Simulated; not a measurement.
**Cd5B3O9F (Cm): the gap up the ladder of methods**

Aim: the gap of Cd5B3O9F (Cm) at several levels of theory on one structure, with the time that each takes.

Program: an electronic-structure code. Level of theory: density functionals, hybrids and G0W0, plane waves, PAW. Results are calculated unless marked as measured.

### Step 1. The structure

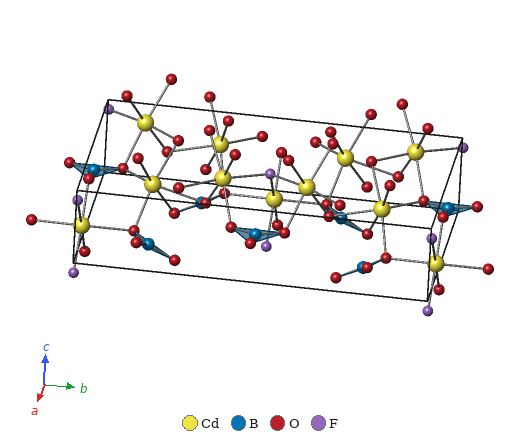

The starting structure, seen slightly off an axis (cadmium yellow, boron blue, oxygen red, fluorine purple). This picture shows the conventional cell, with its axes. Some periodic images of atoms are drawn too.

Geometry: measured cell, ions relaxed with PBE. The runs that relaxed it are not among those shown.

### Step 2. PBE on the 4×4×8 mesh

Levels along a band path, at the cheap level, show where the edges lie and whether the meshes to come will hold them.

This step: DFT, PBE, plane waves, PAW; PAW set soft_1.

File input.yaml:

```yaml
crystal:
  lattice:
    - [4.0285, -7.983, 0.0]
    - [4.0285, 7.983, 0.0]
    - [-0.6021197902, 0.0, 3.3940036473]
  atoms:
    - { symbol: Cd, position: [0.2462962727, 0.2462962727, 0.7899811322] }
    - { symbol: Cd, position: [0.9724298757, 0.7350402179, 0.0744799693] }
    - { symbol: Cd, position: [0.7350402179, 0.9724298757, 0.0744799693] }
    - { symbol: Cd, position: [0.6518400433, 0.2985555541, 0.4174582514] }
    - { symbol: Cd, position: [0.2985555541, 0.6518400433, 0.4174582514] }
    - { symbol: B, position: [0.9595232564, 0.3532987672, 0.8339259883] }
    - { symbol: B, position: [0.3532987672, 0.9595232564, 0.8339259883] }
    - { symbol: B, position: [0.5970488156, 0.5970488156, 0.4660324346] }
    - { symbol: O, position: [0.8957514981, 0.4406553772, 0.0302231762] }
    - { symbol: O, position: [0.4406553772, 0.8957514981, 0.0302231762] }
    - { symbol: O, position: [0.7586236526, 0.6079587451, 0.5121223716] }
    - { symbol: O, position: [0.6079587451, 0.7586236526, 0.5121223716] }
    - { symbol: O, position: [0.1508703834, 0.4397995868, 0.8504555134] }
    - { symbol: O, position: [0.4397995868, 0.1508703834, 0.8504555134] }
    - { symbol: O, position: [0.4245597349, 0.4245597349, 0.371582259] }
    - { symbol: O, position: [0.8258058128, 0.1739893998, 0.6271527944] }
    - { symbol: O, position: [0.1739893998, 0.8258058128, 0.6271527944] }
    - { symbol: F, position: [0.0403730065, 0.0403730065, 0.1848680449] }
kpoints:
  mp_grid: { grid: [4, 4, 8] }
  band_path:
    path:
      - [[0.0, 0.0, 0.0], [-0.5, 0.5, 0.0], [-0.5, 0.5, -0.5], [0.0, 0.0, -0.5], [0.0, 0.0, 0.0]]
      - [[0.0, 0.5, -0.5], [0.0, 0.0, 0.0], [0.0, 0.5, 0.0]]
    npoints: 10
hamiltonian:
  xc: pbe
  pseudopotentials: { kind: paw, paw: { folder: soft_1 } }
scf:
  occupations: { method: fermi_dirac, width: 0.02 }
  n_extra_bands: 10
output:
  eigenvalues: true
  forces: true
  stress: true
  write_density: true
  write_potential: true
  elf: true
  volumetric_format: npy
```

The run is started by

```console
$ dft run input.yaml --threads 2 --pin off --max-ram 92160MiB --backend cuda --events-out ev --progress --plain --runs-dir out --devices 1 --max-vram 13GiB
```

Numbers of over 12 decimals in the logs are rounded to 6 here.

The program printed:

```text
scf.n_extra_bands = 10 over 85 filled bands (N_el = 170.0): the run solves 95 bands
GPUs: using 1 of 1 available (devices: 1).
Engine: dft, x86_64-unknown-linux-gnu
Pseudopotentials: kind: paw
Pseudopotential: Cd, paw, valence charge 20, recommended cutoff 420 eV (normal), soft_1/Cd.paw
Pseudopotential: B, paw, valence charge 3, recommended cutoff 420 eV (normal), soft_1/B.paw
Pseudopotential: O, paw, valence charge 6, recommended cutoff 420 eV (normal), soft_1/O.paw
Pseudopotential: F, paw, valence charge 7, recommended cutoff 420 eV (normal), soft_1/F.paw
Functional definition: PBE
  parameter kappa = 0.804
  parameter beta = 0.066725
  exchange = pbe_x(kappa = kappa, mu = beta*pi^2/3)
  correlation = pbe_c(beta = beta)
device memory: the entry about to start is reckoned to put 4.6 GiB on a device that reports 52.7 GiB free (of which the cap on the GPU budget leaves the run 13.0 GiB)
GPU FFT provider: cuFFT
GPU libraries: cuBLAS 13.8.2, cuFFT 12.4.0, cuSOLVER 12.3.4
Crystal: 18 atoms, lattice volume = 218.299 Å³
Basis set: ecut = 420 eV, 4281 PW (Γ), exchange–correlation on 120×120×48 points (8 copies of the dense FFT grid, shifted against one another)
Bands: 95, of which v1, the nominal top of the filled ones, is band 85 counted from 1 (84 counted from 0)
Symmetry: 2 space group operations
Space group: Cm (ITA 8), of the structure as read, at distance tolerance 6.0e-5 Å
k-points: 44 of 128 (time reversal used)
Non-local potential: Cd, projectors of the file, l = 0: 3, l = 1: 2, l = 2: 2, l = 3: 1
Non-local potential: B, projectors of the file, l = 0: 2, l = 1: 2, l = 2: 1
Non-local potential: O, projectors of the file, l = 0: 2, l = 1: 2, l = 2: 1
Non-local potential: F, projectors of the file, l = 0: 2, l = 1: 2, l = 2: 1
PAW form: soft (Blöchl's): semilocal exchange-correlation on the pseudo side does not see the compensation charge
PAW one-centre angular grid: Cd, 590 points (default); XC on 64 Gauss nodes
PAW one-centre angular grid: B, 110 points (default); XC on 64 Gauss nodes
PAW one-centre angular grid: O, 110 points (default); XC on 64 Gauss nodes
PAW one-centre angular grid: F, 110 points (default); XC on 64 Gauss nodes
Initial density: superposition of atomic densities (chi_scale 0.1, normalization cell, long waves kept (reshape's long-wave potential 0.43 eV rms))
Initial wavefunctions: pseudopotential atomic-orbital guess
GPU buffer pool allocated for 86400 grid points (all kernels)
GPU transforms: local potential and band sums: pruned to the plane-wave sphere, on 60×60×24
Functional: x = pbe(κ = 0.804, μ = 0.219515), c = pbe(β = 0.066725)
SCF iter   1: F=—  HF=-47676.940144 eV  |F-HF|=—  |Δ(HF+E_count)|=         —  Δρ=1.96e-1  dr2=1.01e2  ethr=3.10e-3  ⟨swp⟩=6.0  Hψ=15013  notcnv=0
preconditioner: auto → Resta (q_TF=auto, 2.617 Å⁻¹)  ε∞=5.4  [insulator: Δε(μ)=0.115 eV  Ē_g=13.723 eV  σ=0.020 eV  W_gap=0.89  n_scr=64 (ndim 8)  ℏωp=28.7 eV  f_vac=0.018  D(μ)=0.13/eV (n_scr^D=0)  ε∞_Penn≈5.4]
SCF iter   2: F=—  HF=-47667.570428 eV  |F-HF|=—  |Δ(HF+E_count)|=    9.37e0  Δρ=1.21e-1  dr2=1.86e1  ethr=3.10e-3  ⟨swp⟩=4.0  Hψ=14762  notcnv=0  defer=197
SCF iter   3: F=—  HF=-47662.880137 eV  |F-HF|=—  |Δ(HF+E_count)|=    4.69e0  Δρ=4.40e-2  dr2=3.28e0  ethr=3.10e-3  ⟨swp⟩=3.0  Hψ=8499  notcnv=0  defer=214
SCF iter   4: F=—  HF=-47662.270341 eV  |F-HF|=—  |Δ(HF+E_count)|=   6.10e-1  Δρ=1.93e-2  dr2=7.30e-1  ethr=1.93e-3  ⟨swp⟩=3.0  Hψ=8274  notcnv=0  defer=181
SCF iter   5: F=—  HF=-47662.149289 eV  |F-HF|=—  |Δ(HF+E_count)|=   1.21e-1  Δρ=4.24e-3  dr2=6.27e-2  ethr=4.29e-4  ⟨swp⟩=3.0  Hψ=7333  notcnv=0  defer=181
SCF iter   6: F=—  HF=-47662.142488 eV  |F-HF|=—  |Δ(HF+E_count)|=   6.80e-3  Δρ=2.73e-3  dr2=1.89e-2  ethr=3.69e-5  ⟨swp⟩=2.3  Hψ=7883  notcnv=0  defer=182
SCF iter   7: F=—  HF=-47662.144804 eV  |F-HF|=—  |Δ(HF+E_count)|=   2.32e-3  Δρ=1.64e-3  dr2=6.61e-3  ethr=1.11e-5  ⟨swp⟩=2.3  Hψ=6730  notcnv=0  defer=182
SCF iter   8: F=—  HF=-47662.145571 eV  |F-HF|=—  |Δ(HF+E_count)|=   7.68e-4  Δρ=5.24e-4  dr2=7.24e-4  ethr=3.89e-6  ⟨swp⟩=2.0  Hψ=7116  notcnv=0  defer=182
SCF iter   9: F=—  HF=-47662.145929 eV  |F-HF|=—  |Δ(HF+E_count)|=   3.58e-4  Δρ=1.94e-4  dr2=1.18e-4  ethr=4.26e-7  ⟨swp⟩=2.0  Hψ=6506  notcnv=0  defer=182
SCF iter  10: F=—  HF=-47662.141664 eV  |F-HF|=—  |Δ(HF+E_count)|=   4.27e-3  Δρ=6.61e-5  dr2=8.06e-6  ethr=6.97e-8  ⟨swp⟩=2.0  Hψ=6762  notcnv=0  defer=182
SCF iter  11: F=—  HF=-47662.144902 eV  |F-HF|=—  |Δ(HF+E_count)|=   3.24e-3  Δρ=2.09e-5  dr2=9.58e-7  ethr=4.74e-9  ⟨swp⟩=2.0  Hψ=6546  notcnv=0  defer=182
SCF iter  12: F=—  HF=-47662.144903 eV  |F-HF|=—  |Δ(HF+E_count)|=   1.44e-6  Δρ=1.19e-5  dr2=2.59e-7  ethr=5.64e-10  ⟨swp⟩=2.0  Hψ=6858  notcnv=0  defer=182
SCF iter  13: F=-47662.144903 eV  HF=-47662.144903 eV  |F-HF|=3.73e-8  |Δ(HF+E_count)|=   1.62e-7  Δρ=7.32e-6  dr2=9.55e-8  ethr=5.88e-11  ⟨swp⟩=19.4  Hψ=49879  notcnv=0
SCF 1 converged in 13 iterations: F = -47662.144903 eV  dr2 = 9.55e-8
[...]
device memory: the entry about to start is reckoned to put 3.3 GiB on a device that reports 55.4 GiB free (of which the cap on the GPU budget leaves the run 13.0 GiB)
NSCF: frozen V_eff on 62 k-points
SCF converged after 13 iterations
Free energy (F): -47662.144903 eV
Harris-Foulkes:  -47662.144903 eV  (|F-HF|=3.73e-8)
Internal energy: -47662.144903 eV  (E = F + TS)
E sigma→0 (E₀):  -47662.144903 eV
Fermi energy:    9.100806 eV
--- Per-component energies (eV) ---
  E_band       = -2295.022786
  E_kinetic    = 4072.709105
  E_local      = -20454.545924  (includes V_loc(G=0)·N_el)
  E_nonlocal   = 1202.133608
  E_hartree    = 9087.066864
  E_xc         = -1597.315218
  E_vxc        = -2009.927855  (∫ρ·V_xc dr)
  E_paw        = -22415.633831  (= ΣΔE_a)
  E_vpaw       = -3279.541756  (= ΣTr[D̂ρ^β])
  E_aug_tail   = 0.009533  (compensation charges beyond the density's cutoff)
  E_ewald      = -17556.569041
  E_smearing   = -0.000000  (= −TS)
  E_closure    = 0.000000  (closes the sum)
  Σ components = -47662.144903   (vs F -47662.144903, Δ=0.00e0)
--- Forces (eV/Å), atoms counted from 1 ---
  atom   1  Cd    -0.00269701     0.00000000     0.00362532
  atom   2  Cd     0.00034996     0.00422549     0.00387935
  atom   3  Cd     0.00034996    -0.00422549     0.00387935
  atom   4  Cd    -0.00030082    -0.00368245    -0.00302015
  atom   5  Cd    -0.00030082     0.00368245    -0.00302015
  atom   6  B     -0.00297705    -0.00026206    -0.00069725
  atom   7  B     -0.00297705     0.00026206    -0.00069725
  atom   8  B      0.00252787     0.00000000     0.00191451
  atom   9  O     -0.00085543    -0.00079552     0.00039556
  atom  10  O     -0.00085543     0.00079552     0.00039556
  atom  11  O      0.00209002     0.00119503    -0.00222849
  atom  12  O      0.00209002    -0.00119503    -0.00222849
  atom  13  O      0.00053761     0.00263656     0.00238967
  atom  14  O      0.00053761    -0.00263656     0.00238967
  atom  15  O     -0.00147925     0.00000000    -0.00144343
  atom  16  O      0.00185980     0.00284270    -0.00011827
  atom  17  O      0.00185980    -0.00284270    -0.00011827
  atom  18  F      0.00026392     0.00000000    -0.00529573
  max |Σ_I F_I| component: 2.37e-5 eV/Å
--- Stress (GPa, compression-positive) ---
        3.425856       0.000000       0.283033
        0.000000       3.101489       0.000000
        0.283020       0.000000       3.332731
  P = ⅓ Tr σ = 3.2867 GPa (32.867 kbar)
--- Band table (eV; the first three rows and the last of 44) ---
  k-point 0: bands = [... 81 lower, 7.6680, 7.7154, 7.8919, 8.1368, 9.9371, 12.7754, 13.2223, 13.2455, ... 6 higher]
  k-point 1: bands = [... 81 lower, 7.5730, 7.8296, 7.8626, 8.1474, 10.4015, 12.9429, 13.3550, 13.4224, ... 6 higher]
  k-point 2: bands = [... 81 lower, 7.4504, 7.7957, 7.9452, 8.1820, 11.4409, 13.2480, 13.6104, 13.8562, ... 6 higher]
  k-point 43: bands = [... 81 lower, 7.5484, 7.6165, 8.0876, 8.1853, 12.8929, 13.6583, 13.7285, 13.9853, ... 6 higher]
```

It took 25 s on 1 × NVIDIA H100 80GB HBM3 (shared by 6 runs) with 2 threads of AMD EPYC 7R13 (Zen 3), shared host; peak memory 1.3 GiB.

Numbers from this step:

| Item | Value |
| --- | --- |
| pressure | 3.287 GPa |
| filled bands | 85 |
| gap | 1.734 eV |
| valence top at | k = (0.000, 0.250, 0.250) |
| conduction bottom at | Γ |
| least direct gap | 1.800 eV |

The gap is indirect, with the least direct gap 0.07 eV higher.

### Step 3. PBE+SOC on the 4×4×8 mesh

Spin-orbit coupling can split or shift the edges; a non-collinear run measures by how much.

This step: DFT, PBE with spin-orbit coupling, plane waves, PAW; PAW set soft_1.

Changes to input.yaml since step 2:

```diff
@@ -28,11 +28,19 @@
     path:
-      - [[0.0, 0.0, 0.0], [-0.5, 0.5, 0.0], [-0.5, 0.5, -0.5], [0.0, 0.0, -0.5], [0.0, 0.0, 0.0]]
-      - [[0.0, 0.5, -0.5], [0.0, 0.0, 0.0], [0.0, 0.5, 0.0]]
-    npoints: 10
+      - [0.0, 0.0, 0.0]
+      - [-0.5, 0.5, 0.0]
+      - [-0.5, 0.5, -0.5]
+      - [0.0, 0.0, -0.5]
+      - [0.0, 0.5, -0.5]
+      - [0.0, 0.5, 0.0]
+      - [0.0, 0.25, 0.25]
+    npoints: 1
 hamiltonian:
   xc: pbe
-  pseudopotentials: { kind: paw, paw: { folder: soft_1 } }
+  pseudopotentials: { kind: paw_fr, paw: { folder: soft_1 } }
 scf:
-  occupations: { method: fermi_dirac, width: 0.02 }
-  n_extra_bands: 10
+  occupations: { method: fixed }
+  n_extra_bands: 20
+magnetization:
+  noncollinear: true
+  spin_orbit: true
 output:
```

The program printed:

```text
[...]
GPUs: using 1 of 1 available (devices: 1).
[...]
non-collinear run that drives no moment, with spin-orbit: no starting moment large enough to seed its density (crystal.atoms[].spin), no starting occupations that ask for one, no magnetisation constraint and no magnetic field, so the semilocal B_xc is pinned to zero
[...]
GPU FFT provider: cuFFT
GPU libraries: cuBLAS 13.8.2, cuFFT 12.4.0, cuSOLVER 12.3.4
Crystal: 18 atoms, lattice volume = 218.299 Å³
Basis set: ecut = 420 eV, 4281 PW (Γ), exchange–correlation on 120×120×48 points (8 copies of the dense FFT grid, shifted against one another)
Bands: 190, of which v1, the nominal top of the filled ones, is band 170 counted from 1 (169 counted from 0)
Symmetry: 2 space group operations + 2 with time reversal
[...]
k-points: 44 of 128 (time reversal used)
[...]
atom  15  O     -0.00467475     0.00000000    -0.00160870
  atom  16  O     -0.00048254     0.00199015    -0.00085498
  atom  17  O     -0.00048254    -0.00199015    -0.00085498
  atom  18  F      0.00092882     0.00000000    -0.00542644
  max |Σ_I F_I| component: 2.39e-5 eV/Å
--- Stress (GPa, compression-positive) ---
        3.400111       0.000000       0.284916
        0.000000       3.080799       0.000000
        0.284903       0.000000       3.302734
  P = ⅓ Tr σ = 3.2612 GPa (32.612 kbar)
--- Band table (eV; the first three rows and the last of 44) ---
  k-point 0: bands = [... 166 lower, 7.8948, 7.8948, 8.1387, 8.1387, 9.9383, 9.9383, 12.7747, 12.7747, ... 16 higher]
  k-point 1: bands = [... 166 lower, 7.8647, 7.8677, 8.1473, 8.1511, 10.4009, 10.4041, 12.9389, 12.9459, ... 16 higher]
  k-point 2: bands = [... 166 lower, 7.9407, 7.9529, 8.1836, 8.1841, 11.4389, 11.4439, 13.2427, 13.2528, ... 16 higher]
  k-point 43: bands = [... 166 lower, 8.0887, 8.0887, 8.1888, 8.1888, 12.8938, 12.8938, 13.6593, 13.6593, ... 16 higher]
[key lines of the parts left out:]
SCF converged after 13 iterations
Magnetization: |M| = 0.0000 μB,  M = (+0.0000, +0.0000, +0.0000) μB
Free energy (F): -47675.568572 eV
Fermi energy:    8.207771 eV
```

Wall time 20 s (1 × NVIDIA H100 80GB HBM3 (shared by 6 runs) with 2 threads); peak memory 2.3 GiB.

This step gave:

```yaml
pressure: 3.261 GPa
gap: 1.731 eV
valence_top_at: k = (0.000, 0.250, 0.250)
conduction_bottom_at: Γ
least_direct_gap: 1.800 eV
```

The gap is that of PBE.

### Step 4. r2SCAN on the 4×4×8 mesh

The meta-GGA depends on the orbitals through the kinetic-energy density, which usually opens the gap somewhat.

This step: DFT, r2SCAN, plane waves, PAW; PAW set soft_1.

Changes to input.yaml since step 3:

```diff
@@ -37,10 +37,7 @@
 hamiltonian:
-  xc: pbe
-  pseudopotentials: { kind: paw_fr, paw: { folder: soft_1 } }
+  xc: r2scan
+  pseudopotentials: { kind: paw, paw: { folder: soft_1 } }
 scf:
   occupations: { method: fixed }
-  n_extra_bands: 20
-magnetization:
-  noncollinear: true
-  spin_orbit: true
+  n_extra_bands: 10
 output:
```

The program printed:

```text
[...]
GPUs: using 1 of 1 available (devices: 1).
[...]
GPU FFT provider: cuFFT
GPU libraries: cuBLAS 13.8.2, cuFFT 12.4.0, cuSOLVER 12.3.4
Crystal: 18 atoms, lattice volume = 218.299 Å³
Basis set: ecut = 500 eV, 5511 PW (Γ), exchange–correlation on 288×288×108 points (64 copies of the dense FFT grid, shifted against one another)
[...]
k-point 0: bands = [... 81 lower, 7.2784, 7.3129, 7.4948, 7.7414, 10.0314, 12.9486, 13.4102, 13.4425, ... 6 higher]
  k-point 1: bands = [... 81 lower, 7.1847, 7.4231, 7.4635, 7.7512, 10.5046, 13.1343, 13.5721, 13.6299, ... 6 higher]
  k-point 2: bands = [... 81 lower, 7.0379, 7.3948, 7.5391, 7.7853, 11.5859, 13.4732, 13.8645, 14.1121, ... 6 higher]
  k-point 43: bands = [... 81 lower, 7.1437, 7.2079, 7.6785, 7.7962, 13.2229, 13.9475, 14.0473, 14.2418, ... 6 higher]
[key lines of the parts left out:]
SCF converged after 11 iterations
Free energy (F): -47747.103157 eV
Fermi energy:    7.808566 eV
P = ⅓ Tr σ = -1.5634 GPa (-15.634 kbar)
```

Run time: 26 s. Hardware: 1 × NVIDIA H100 80GB HBM3 (shared by 6 runs) with 2 threads; peak memory 1.8 GiB; 33 s of CPU time.

Numbers from this step:

- pressure: -1.563 GPa
- gap: 2.223 eV
- valence top at: k = (-0.500, -0.500, 0.375)
- conduction bottom at: Γ
- least direct gap: 2.290 eV

The gap stands +0.49 eV against PBE, and the valence top moves to (-0.500, -0.500, 0.375).

### Step 5. HSE06 on the 2×2×4 mesh

The screened hybrid is the usual rung above semilocal functionals: a quarter of exact exchange, cut off beyond a few ångström.

This step: DFT, HSE06, plane waves, PAW; PAW set soft_1.

Changes to input.yaml since step 4:

```diff
@@ -25,3 +25,3 @@
 kpoints:
-  mp_grid: { grid: [4, 4, 8] }
+  mp_grid: { grid: [2, 2, 4] }
   band_path:
@@ -37,3 +37,3 @@
 hamiltonian:
-  xc: r2scan
+  xc: hse06
   pseudopotentials: { kind: paw, paw: { folder: soft_1 } }
@@ -44,4 +44,2 @@
   eigenvalues: true
-  forces: true
-  stress: true
   write_density: true
```

The program printed:

```text
[...]
GPUs: using 1 of 1 available (devices: 1).
[...]
davidson cushion auto → on  (no smearing: the cushion is to keep the highest requested band from converging to the state above it; pin scf.eigensolver.cushion to override)
[...]
GPU FFT provider: cuFFT
GPU libraries: cuBLAS 13.8.2, cuFFT 12.4.0, cuSOLVER 12.3.4
Crystal: 18 atoms, lattice volume = 218.299 Å³
Basis set: ecut = 420 eV, 4281 PW (Γ)
[...]
Fermi energy:    7.018124 eV
[...]
--- Band table (eV; the first three rows and the last of 9) ---
  k-point 0: bands = [... 81 lower, 6.4963, 6.5254, 6.6920, 6.9597, 10.3746, 13.3522, 13.8351, 13.8908, ... 6 higher]
  k-point 1: bands = [... 81 lower, 6.2591, 6.5951, 6.7343, 6.9961, 11.9546, 13.9064, 14.3246, 14.5803, ... 6 higher]
  k-point 2: bands = [... 81 lower, 6.3686, 6.4914, 6.8552, 6.9480, 13.7292, 14.1196, 14.6116, 14.6216, ... 6 higher]
  k-point 8: bands = [... 81 lower, 6.3797, 6.4008, 6.8660, 7.0117, 13.5916, 14.3978, 14.4758, 14.7062, ... 6 higher]
[key lines of the parts left out:]
Free energy (F): -47679.540322 eV
```

It took 60 s on 1 × NVIDIA H100 80GB HBM3 (shared by 6 runs) with 2 threads; peak memory 1.5 GiB.

This step gave:

- gap: 3.356 eV
- valence top at: k = (-0.500, -0.500, 0.250)
- conduction bottom at: Γ
- least direct gap: 3.415 eV

The gap stands +1.62 eV against PBE, and the valence top moves to (-0.500, -0.500, 0.250).

(Continued in part 2 of 2.)

[Paths, hosts, dates, memory and timing lines, banners, echoed tables and standing remarks are left out of the program output.]

[Logs are printed without paths, hosts, clocks, repeated set-up lines and the standing remarks that a program may print on its own settings, such as how far it seeks lower states.]

[Runs of the session that timed out or met a known fault of the program may be left out.]

[Cells called generated may have been cut or substituted from an entry of the Crystallography Open Database or the Materials Project.]

[Hosts, paths, dates, database ids (printed as entryN), source tags and the programs' standing remarks are cut or masked in the printed files.]
